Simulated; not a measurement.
# How much light does one layer of SnS₂ absorb?

A sheet of SnS₂, a = 3.701 Å in the plane. Its cell was built from a single layer of TiS₂, with all Ti replaced by Sn. The program computed the response with LDA, for independent particles, on a mesh of 15 × 15 × 1 k-points, with Gaussian lines of 0.25 eV full width. The curve is for a free sheet in a vacuum, with light falling on it at a right angle.

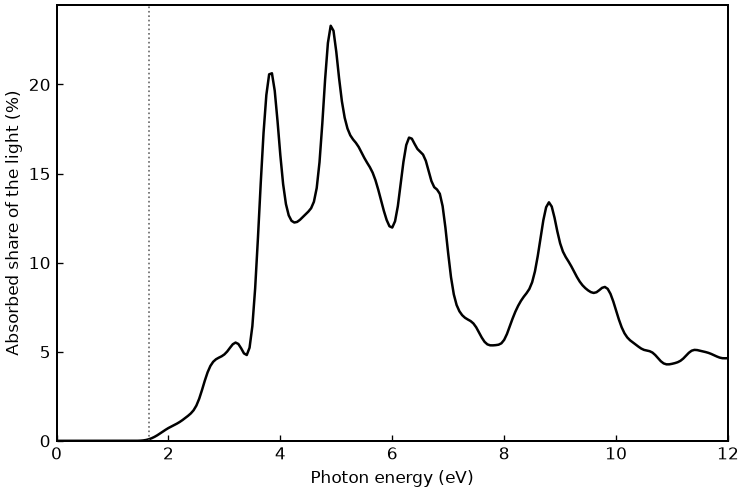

The dotted line marks the smallest vertical gap on the mesh, 1.65 eV. In the range drawn absorption is strongest at 4.9 eV, where the sheet takes up 23.3 % of the light. The first maximum lies at 3.2 eV with 5.5 %.

The attraction between electron and hole, which binds excitons especially strongly in sheets, is left out. Local fields are left out too. The smallest gap of all, 1.39 eV on the mesh, is indirect; the weak absorption that sets in there needs phonons and is missing here. LDA as a rule gives too small a gap, which the missing attraction, strong in sheets, offsets in part. Spin–orbit coupling, sizeable for Sn, isn't included.

Cost of the run (SCF and optical response, LDA, SnS2, 3 atoms, k-mesh 8×8×1, cutoff 420 eV, dense mesh 15×15×1): 18 s of wall time on 4 threads of Arm Neoverse V2, shared host.
